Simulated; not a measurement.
# AlBPH (singlet): one geometry, many settings at a displaced geometry (v2)

Aim: run AlBPH (singlet) at one geometry under a spread of methods and options, and see what each costs and gives.

Computed with an electronic-structure code, Gaussian basis. Level: the settings change from run to run.

16 further runs of the same task are left out: 7 that didn't finish, 9 set aside as unsound or not needed.

**1. The geometry**

The geometry is a PBE0/def2-TZVP stationary point (not a proven minimum) with its atoms shifted at random (size 0.100 Å).

4 atoms, charge 0, spin multiplicity 1.

Atoms are counted from 1 here; the program's logs count them from 0.

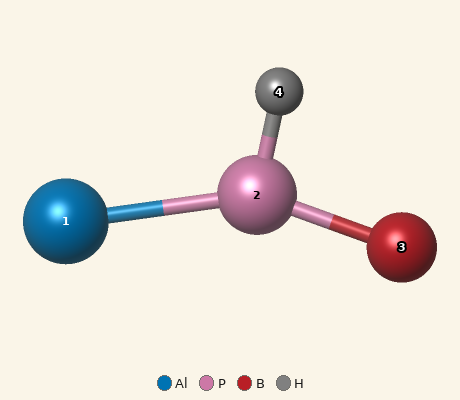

The structure; aluminium blue, phosphorus pink, boron red, hydrogen grey; atoms are numbered from 1 in the order of the file.

**2. MP2 on RHF/cc-pVDZ**

Contents of in.yaml:

```yaml
crystal:
  periodic: [false, false, false]
  atoms:
    - {symbol: Al, position_ang: [0.086939, -0.094157, 1.743827]}
    - {symbol: P, position_ang: [-0.077936, 0.199079, -0.637562]}
    - {symbol: B, position_ang: [-0.001315, -0.474584, -2.437756]}
    - {symbol: H, position_ang: [0.081793, 1.493142, -0.941391]}
basis:
  gaussian: {orbitals: cc-pVDZ}
magnetization: {spin_polarized: false}
correlation: {method: mp2, electrons: all}
scf: {lower_state_search: off}
```

Run with:

```
> dft run in.yaml --threads 1 --pin off --events-out ev --progress --plain --max-ram 2393MiB
```

Output:

```text
Functional definition: HF
  name "HF"
  cite "Fock, Z. Phys. 61, 126 (1930) doi:10.1007/BF01340294"
  parent pbe
  exchange = exact_x
  correlation = 0
these checks for a lower state are left out or cut short: stability, starts, cluster_reference, orbital_swaps, neighbouring_geometries, increment
551 factors; integrals over basis functions are off by at most 9.2e-4 eV
mean field evaluation 1: about -16537.7511 eV, gradient 1.3e1 eV
mean field evaluation 2: about -16537.7780 eV, gradient 1.3e1 eV
mean field evaluation 4: about -16538.8511 eV, gradient 2.0e0 eV
mean field evaluation 8: about -16538.9090 eV, gradient 2.5e-1 eV
mean field -16538.91016675 eV, -607.7937381522 hartree, gradient 2.2e-6 eV, S^2 0.000000; 0 other end points of the search recorded, 0 dependent functions left out
reference -16538.91016675 eV, -607.7937381522 hartree; 17, 17 occupied and 38, 38 virtual orbitals, 551 factors
second order -6.47650021 eV of doubles, -0.00000000 eV of singles
Total energy: -16545.38666696 eV, -608.0317451448 hartree
Checks for a lower state left out: stability, starts, cluster_reference, orbital_swaps, neighbouring_geometries, increment
```

It took 1.2 s on 1 thread of Intel Xeon at 2.50GHz, shared host.

**3. CISD/6-31G**

Changes to in.yaml since step 2:

```diff
@@ -8,5 +8,3 @@
 basis:
-  gaussian: {orbitals: cc-pVDZ}
-magnetization: {spin_polarized: false}
-correlation: {method: mp2, electrons: all}
-scf: {lower_state_search: off}
+  gaussian: {orbitals: 6-31G, fitting: {mean_field: def2-universal-jkfit}}
+correlation: {active_space: {ras: {orbitals: [6, 0, 20], electrons: 12, max_holes: 2, max_particles: 2}, fixed_orbitals: true}}
```

The command is unchanged.

Output:

```text
Functional definition: HF
  name "HF"
  cite "Fock, Z. Phys. 61, 126 (1930) doi:10.1007/BF01340294"
  parent pbe
  exchange = exact_x
  correlation = 0
349 factors; integrals over basis functions are off by at most 6.6e-2 eV
mean field evaluation 1: about -16535.7574 eV, gradient 1.2e1 eV
mean field evaluation 2: about -16536.5049 eV, gradient 5.1e0 eV
mean field evaluation 4: about -16536.6525 eV, gradient 3.9e-1 eV
mean field evaluation 8: about -16529.0228 eV, gradient 6.7e0 eV
mean field evaluation 16: about -16520.3205 eV, gradient 8.7e0 eV
mean field -16536.65560483 eV, -607.7108845296 hartree, gradient 2.1e-6 eV, S^2 0.000000; 3 other end points of the search recorded, 0 dependent functions left out
reference -16536.65560483 eV, -607.7108845296 hartree; 17, 17 occupied and 20, 20 virtual orbitals, 349 factors
state -16540.61736719 eV, -607.8564766112 hartree
Total energy: -16540.61736719 eV, -607.8564766112 hartree
```

Wall time 2 s (1 thread of Intel Xeon at 2.50GHz, shared host).

From the report: 20,341 determinants.

**4. CCSD(T)/cc-pVDZ**

Contents of in.yaml:

```yaml
crystal:
  periodic: [false, false, false]
  atoms:
    - {symbol: Al, position_ang: [0.086939, -0.094157, 1.743827]}
    - {symbol: P, position_ang: [-0.077936, 0.199079, -0.637562]}
    - {symbol: B, position_ang: [-0.001315, -0.474584, -2.437756]}
    - {symbol: H, position_ang: [0.081793, 1.493142, -0.941391]}
basis:
  gaussian: {orbitals: cc-pVDZ}
magnetization: {spin_polarized: false}
hamiltonian: {xc: {name: r2SCAN}}
correlation: {method: ccsd_t, electrons: all}
scf: {omitted_lower_state_checks: [cluster_reference]}
```

Same command.

Output, cut to the lines that bear on the results:

```text
Functional definition: r2SCAN
  name "r2SCAN"
  cite "Furness, Kaplan, Ning, Perdew & Sun, J. Phys. Chem. Lett. 11, 8208 (2020) doi:10.1021/acs.jpclett.0c02405"
  cite "Furness, Kaplan, Ning, Perdew & Sun, J. Phys. Chem. Lett. 11, 9248 (2020) doi:10.1021/acs.jpclett.0c03077"
  parent r2scan
[...]
551 factors; integrals over basis functions are off by at most 9.2e-4 eV
[...]
mean field -16572.06472226 eV, -609.0121455943 hartree, gradient 5.5e-6 eV, S^2 0.000000; 1 other end points of the search recorded, 0 dependent functions left out; unrestricted orbitals would lower it
reference -16538.29420648 eV, -607.7711020297 hartree; 17, 17 occupied and 38, 38 virtual orbitals, 551 factors
second order -7.16310563 eV of doubles, -0.40955083 eV of singles
cycle   1  -7.75330064 eV  change   -1.8e-1 eV  update   1.3e-1
[...]
cycle  12  -8.30694446 eV  change   -1.9e-7 eV  update   2.0e-5
perturbative correction -0.41206353 eV, -0.0151430556 hartree
Total energy: -16547.01321448 eV, -608.0915196637 hartree
Checks for a lower state left out: cluster_reference
```

Run time: 13 s. Hardware: 1 thread of Intel Xeon at 2.50GHz, shared host.

From the report: correlation -8.7190 eV; T1 0.017; largest double amplitude 0.07. The orbitals are Kohn-Sham ones, so correlation energy and T1 don't compare with those on Hartree-Fock orbitals.

**5. CCSD on RHF/def2-mTZVP**

Changes to in.yaml since step 4:

```diff
@@ -8,6 +8,5 @@
 basis:
-  gaussian: {orbitals: cc-pVDZ}
+  gaussian: {orbitals: def2-mTZVP}
 magnetization: {spin_polarized: false}
-hamiltonian: {xc: {name: r2SCAN}}
-correlation: {method: ccsd_t, electrons: all}
-scf: {omitted_lower_state_checks: [cluster_reference]}
+correlation: {method: ccsd, electrons: outside_noble_gas, diis_vectors: 1}
+output: {forces: true}
```

Same command.

Output, cut to the lines that bear on the results:

```text
Functional definition: HF
  name "HF"
  cite "Fock, Z. Phys. 61, 126 (1930) doi:10.1007/BF01340294"
  parent pbe
[...]
575 factors; integrals over basis functions are off by at most 1.1e-3 eV
[...]
mean field -16538.96439562 eV, -607.7957310265 hartree, gradient 5.6e-6 eV, S^2 0.000000; 2 other end points of the search recorded, 0 dependent functions left out; unrestricted orbitals would lower it
11 core orbitals not correlated: weight in the atoms' cores, before any rotation towards them, 1.000 or more for the frozen orbitals, at most 0.000 for the correlated occupied ones
reference -16538.96439562 eV, -607.7957310265 hartree; 6, 6 occupied and 49, 49 virtual orbitals, 575 factors
second order -5.59010188 eV of doubles, -0.00000000 eV of singles
cycle   1  -6.29200216 eV  change   -7.0e-1 eV  update   1.1e-1
[...]
cycle  24  -6.80572329 eV  change   -4.6e-7 eV  update   2.0e-6
[...]
Total energy: -16545.77011891 eV, -608.0458367442 hartree
Atom 0 at     0.086939    -0.094157     1.743827 Å, force     0.026717    -0.054435    -0.042431 eV/Å
Atom 1 at    -0.077936     0.199079    -0.637562 Å, force    -0.300066    -2.060495    -0.031198 eV/Å
Atom 2 at    -0.001315    -0.474584    -2.437756 Å, force     0.010924     0.053419     0.487805 eV/Å
Atom 3 at     0.081793     1.493142    -0.941391 Å, force     0.262425     2.061510    -0.414175 eV/Å
Dipole moment:     0.049419     0.126158     0.832362 e Å
```

Run time: 11 s. Hardware: 1 thread of Intel Xeon at 2.50GHz, shared host.

From the report: correlation -6.8057 eV; T1 0.027; largest double amplitude 0.07.

**6. CCSD on RHF/cc-pVDZ**

Changes to in.yaml since step 5:

```diff
@@ -8,5 +8,4 @@
 basis:
-  gaussian: {orbitals: def2-mTZVP}
+  gaussian: {orbitals: cc-pVDZ}
 magnetization: {spin_polarized: false}
-correlation: {method: ccsd, electrons: outside_noble_gas, diis_vectors: 1}
-output: {forces: true}
+correlation: {method: ccsd, electrons: outside_noble_gas}
```

Launched as before.

Output, cut to the lines that bear on the results:

```text
Functional definition: HF
  name "HF"
  cite "Fock, Z. Phys. 61, 126 (1930) doi:10.1007/BF01340294"
  parent pbe
[...]
551 factors; integrals over basis functions are off by at most 9.2e-4 eV
[...]
mean field -16538.91016675 eV, -607.7937381522 hartree, gradient 2.2e-6 eV, S^2 0.000000; 6 other end points of the search recorded, 0 dependent functions left out; unrestricted orbitals would lower it
11 core orbitals not correlated: weight in the atoms' cores, before any rotation towards them, 1.000 or more for the frozen orbitals, at most 0.000 for the correlated occupied ones
reference -16538.91016675 eV, -607.7937381522 hartree; 6, 6 occupied and 38, 38 virtual orbitals, 551 factors
second order -6.09716015 eV of doubles, -0.00000000 eV of singles
cycle   1  -6.87820001 eV  change   -7.8e-1 eV  update   1.1e-1
[...]
cycle  14  -7.39333105 eV  change   -1.1e-5 eV  update   5.9e-6
Total energy: -16546.30349780 eV, -608.0654380568 hartree
```

Run time: 6 s. Hardware: 1 thread of Intel Xeon at 2.50GHz, shared host.

From the report: correlation -7.3933 eV; T1 0.027; largest double amplitude 0.07.

**7. CISD/aug-cc-pVDZ**

Changes to in.yaml since step 6:

```diff
@@ -8,4 +8,4 @@
 basis:
-  gaussian: {orbitals: cc-pVDZ}
-magnetization: {spin_polarized: false}
-correlation: {method: ccsd, electrons: outside_noble_gas}
+  gaussian: {orbitals: aug-cc-pVDZ}
+hamiltonian: {pseudopotentials: {relativity: none}}
+correlation: {active_space: {ras: {orbitals: [6, 0, 69], electrons: 12, max_holes: 2, max_particles: 2}, fixed_orbitals: true}}
```

Same command.

Output:

```text
Functional definition: HF
  name "HF"
  cite "Fock, Z. Phys. 61, 126 (1930) doi:10.1007/BF01340294"
  parent pbe
  exchange = exact_x
  correlation = 0
867 factors; integrals over basis functions are off by at most 9.9e-4 eV
mean field evaluation 1: about -16537.3982 eV, gradient 1.6e1 eV
mean field evaluation 2: about -16537.4216 eV, gradient 1.6e1 eV
mean field evaluation 4: about -16538.9153 eV, gradient 2.3e0 eV
mean field evaluation 8: about -16538.9945 eV, gradient 2.8e-1 eV
mean field evaluation 16: about -16520.8988 eV, gradient 1.2e1 eV
mean field evaluation 32: about -16537.2095 eV, gradient 1.1e1 eV
mean field -16538.99608133 eV, -607.7968954546 hartree, gradient 7.4e-6 eV, S^2 0.000000; 4 other end points of the search recorded, 0 dependent functions left out
reference -16538.99608133 eV, -607.7968954546 hartree; 17, 17 occupied and 69, 69 virtual orbitals, 867 factors
state -16545.65345373 eV, -608.0415493780 hartree
Total energy: -16545.65345373 eV, -608.0415493780 hartree
```

Wall time 26 s (1 thread of Intel Xeon at 2.50GHz, shared host); peak memory 0.4 GiB.

From the report: 242,605 determinants.

**8. MP2 on RHF/6-31++G****

Contents of in.yaml:

```yaml
crystal:
  periodic: [false, false, false]
  atoms:
    - {symbol: Al, position_ang: [0.086939, -0.094157, 1.743827]}
    - {symbol: P, position_ang: [-0.077936, 0.199079, -0.637562]}
    - {symbol: B, position_ang: [-0.001315, -0.474584, -2.437756]}
    - {symbol: H, position_ang: [0.081793, 1.493142, -0.941391]}
basis:
  gaussian: {orbitals: "6-31++G**"}
magnetization: {spin_polarized: false}
correlation: {method: mp2, electrons: valence}
output: {forces: true}
```

Same command.

Output, cut to the lines that bear on the results:

```text
Functional definition: HF
  name "HF"
  cite "Fock, Z. Phys. 61, 126 (1930) doi:10.1007/BF01340294"
  parent pbe
[...]
597 factors; integrals over basis functions are off by at most 1.7e-3 eV
[...]
mean field -16538.03469391 eV, -607.7615651188 hartree, gradient 1.6e-6 eV, S^2 0.000000; 6 other end points of the search recorded, 0 dependent functions left out; unrestricted orbitals would lower it
11 core orbitals not correlated: weight in the atoms' cores, before any rotation towards them, 1.000 or more for the frozen orbitals, at most 0.000 for the correlated occupied ones
reference -16538.03469391 eV, -607.7615651188 hartree; 6, 6 occupied and 54, 54 virtual orbitals, 597 factors
second order -5.86153158 eV of doubles, -0.00000000 eV of singles
[...]
Total energy: -16543.89622550 eV, -607.9769724314 hartree
Atom 0 at     0.086939    -0.094157     1.743827 Å, force     0.028650    -0.032079    -0.006091 eV/Å
Atom 1 at    -0.077936     0.199079    -0.637562 Å, force    -0.277595    -1.812969    -0.013607 eV/Å
Atom 2 at    -0.001315    -0.474584    -2.437756 Å, force     0.015691     0.078753     0.397458 eV/Å
Atom 3 at     0.081793     1.493142    -0.941391 Å, force     0.233254     1.766294    -0.377760 eV/Å
Dipole moment:     0.037103     0.150789     0.848986 e Å
```

Run time: 6.5 s. Hardware: 1 thread of Intel Xeon at 2.50GHz, shared host.

**9. BCCD(T)/STO-3G**

Changes to in.yaml since step 8:

```diff
@@ -8,5 +8,6 @@
 basis:
-  gaussian: {orbitals: "6-31++G**"}
-magnetization: {spin_polarized: false}
-correlation: {method: mp2, electrons: valence}
+  gaussian: {orbitals: STO-3G, fitting: {mean_field: def2-universal-jkfit}}
+magnetization: {spin_polarized: true, initial_magnetization: 0}
+hamiltonian: {xc: {name: PBE}}
+correlation: {method: bccd_t, electrons: valence}
 output: {forces: true}
```

The command is unchanged.

Output, cut to the lines that bear on the results:

```text
Functional definition: PBE
  name "PBE"
  cite "Perdew, Burke & Ernzerhof, Phys. Rev. Lett. 77, 3865 (1996) doi:10.1103/PhysRevLett.77.3865"
  parent pbe
[...]
349 factors; integrals over basis functions are off by at most 8.1e-3 eV
[...]
mean field -16368.81614983 eV, -601.5428983241 hartree, gradient 2.7e-6 eV, S^2 0.089180; 5 other end points of the search recorded, 0 dependent functions left out
11 core orbitals not correlated: weight in the atoms' cores, before any rotation towards them, 0.999 or more for the frozen orbitals, at most 0.000 for the correlated occupied ones
reference -16343.99112339 eV, -600.6305954295 hartree; 6, 6 occupied and 7, 7 virtual orbitals, 349 factors
second order -2.99674523 eV of doubles, -0.46200735 eV of singles
cycle   1  -3.57541376 eV  change   -1.4e-1 eV  update   1.4e-1
[...]
cycle  28  -4.16896433 eV  change   -5.1e-8 eV  update   1.7e-7
perturbative correction -0.15395298 eV, -0.0056576678 hartree
[...]
Total energy: -16348.31404070 eV, -600.7894597106 hartree
Atom 0 at     0.086939    -0.094157     1.743827 Å, force    -0.052067     0.171213    -1.427938 eV/Å
Atom 1 at    -0.077936     0.199079    -0.637562 Å, force    -0.206300    -2.797869     0.078735 eV/Å
Atom 2 at    -0.001315    -0.474584    -2.437756 Å, force    -0.027506     0.529980     1.701482 eV/Å
Atom 3 at     0.081793     1.493142    -0.941391 Å, force     0.285874     2.096676    -0.352279 eV/Å
Dipole moment:     0.063171     0.051985     1.266528 e Å
```

Wall time 9.5 s (1 thread of Intel Xeon at 2.50GHz, shared host).

From the report: ⟨S²⟩ of the determinant 0.089 (pure singlet: 0.00); correlation -4.3229 eV; largest double amplitude 0.10.

**10. CCSD on UHF/STO-3G**

Changes to in.yaml since step 9:

```diff
@@ -8,6 +8,6 @@
 basis:
-  gaussian: {orbitals: STO-3G, fitting: {mean_field: def2-universal-jkfit}}
+  gaussian: {orbitals: STO-3G}
 magnetization: {spin_polarized: true, initial_magnetization: 0}
-hamiltonian: {xc: {name: PBE}}
-correlation: {method: bccd_t, electrons: valence}
+correlation: {method: ccsd, electrons: all}
+scf: {lower_state_search: full}
 output: {forces: true}
```

Same command.

Output, cut to the lines that bear on the results:

```text
Functional definition: HF
  name "HF"
  cite "Fock, Z. Phys. 61, 126 (1930) doi:10.1007/BF01340294"
  parent pbe
[...]
265 factors; integrals over basis functions are off by at most 8.3e-5 eV
[...]
mean field -16344.96222154 eV, -600.6662826283 hartree, gradient 3.3e-6 eV, S^2 0.471470; 11 other end points of the search recorded, 0 dependent functions left out
determinant -16344.96222154 eV, -600.6662826283 hartree, with singles and doubles -16348.41632837 eV, -600.7932187130 hartree
determinant -16343.01096596 eV, -600.5945753085 hartree, with singles and doubles -16346.88574516 eV, -600.7369708173 hartree
determinant -16342.25164271 eV, -600.5666706936 hartree, with singles and doubles -16345.76545006 eV, -600.6958007320 hartree
determinant -16342.00245049 eV, -600.5575130485 hartree, with singles and doubles -16345.04407089 eV, -600.6692905365 hartree
determinant -16344.74352956 eV, -600.6582458463 hartree, with singles and doubles -16348.56947746 eV, -600.7988468381 hartree
reference -16344.96222154 eV, -600.6662826283 hartree; 17, 17 occupied and 7, 7 virtual orbitals, 265 factors
second order -2.37534755 eV of doubles, -0.00000000 eV of singles
cycle   1  -3.46283104 eV  change   -8.7e-3 eV  update   1.6e-2
[...]
cycle  18  -3.60861429 eV  change   -8.1e-7 eV  update   3.7e-7
[...]
Total energy: -16348.57083583 eV, -600.7988967575 hartree
Atom 0 at     0.086939    -0.094157     1.743827 Å, force    -0.050932     0.165064    -1.507071 eV/Å
Atom 1 at    -0.077936     0.199079    -0.637562 Å, force    -0.206850    -2.802766    -0.023610 eV/Å
Atom 2 at    -0.001315    -0.474584    -2.437756 Å, force    -0.026527     0.575322     1.876243 eV/Å
Atom 3 at     0.081793     1.493142    -0.941391 Å, force     0.284309     2.062380    -0.345562 eV/Å
Dipole moment:     0.066145     0.041387     1.265935 e Å
```

Run time: 12 s. Hardware: 1 thread of Intel Xeon at 2.50GHz, shared host.

From the report: ⟨S²⟩ of the determinant 0.471 (pure singlet: 0.00); correlation -3.6086 eV; T1 0.057; largest double amplitude 0.09.

**11. All runs side by side**

Where basis and cores are those of an earlier RCCSDT(Q)/cc-pVDZ run (-16546.7166 eV), and the state is the same kind, the miss against it is given.

| level | correlated | functions | energy (eV) | from RCCSDT(Q) (meV) | time |
| --- | --- | --- | --- | --- | --- |
| MP2 on RHF/cc-pVDZ | all | 55 | -16545.3867 |  | 1.2 s |
| CISD/6-31G | outside noble gas | 37 | -16540.6174 |  | 2 s |
| CCSD(T)/cc-pVDZ (on r2SCAN orbitals) | all | 55 | -16547.0132 |  | 13 s |
| CCSD on RHF/def2-mTZVP | outside noble gas | 66 | -16545.7701 |  | 11 s |
| CCSD on RHF/cc-pVDZ | outside noble gas | 55 | -16546.3035 | 413.1 | 6 s |
| CISD/aug-cc-pVDZ | valence | 86 | -16545.6535 |  | 26 s |
| MP2 on RHF/6-31++G** | valence | 71 | -16543.8962 |  | 6.5 s |
| BCCD(T)/STO-3G (on PBE orbitals) | valence | 24 | -16348.3140 |  | 9.5 s |
| CCSD on UHF/STO-3G | all | 24 | -16348.5708 |  | 12 s |

**12. Outcome**

```
quantity                      value
    runs                          9
quickest  MP2 on RHF/cc-pVDZ, 1.2 s
 slowest     CISD/aug-cc-pVDZ, 26 s
```

**Reading.** Total energies in different bases, with other cores or another treatment of relativity can't be set against each other. CISD/aug-cc-pVDZ took 21 times as long as MP2 on RHF/cc-pVDZ; the jobs differ in more than the method.
